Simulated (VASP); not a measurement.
# Density of states of CO₂

CO₂ (space group I4̄2d, No. 122); a = 3.930 Å and c = 5.942 Å. A PBEsol calculation by VASP (12 × 12 × 12 k-points). Projections count the spheres around the atoms, so they don't add up to the total; percentages are shares of the projected part. Zero is the top of the valence band.

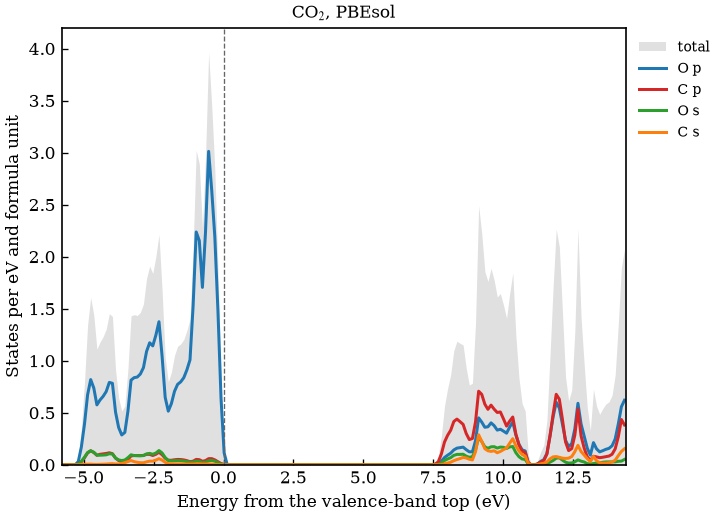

The uppermost 1 eV of the filled states is almost purely O p (96 %). A gap of 7.5 eV follows; the lowest empty states (up to 1.5 eV above the edge) are a mix of C p (55 %), O p (23 %) and O s (14 %). The upper valence band spans 5.2 eV and holds 8 electrons per formula unit.

PBEsol as a rule gives too small a gap.

The run (VASP, SCF and DOS, PBEsol, CO2, 6 atoms, k-mesh 12×12×12, cutoff 520 eV) took 50 s on 4 MPI ranks of AMD EPYC 9R14 (Zen 4), shared host.
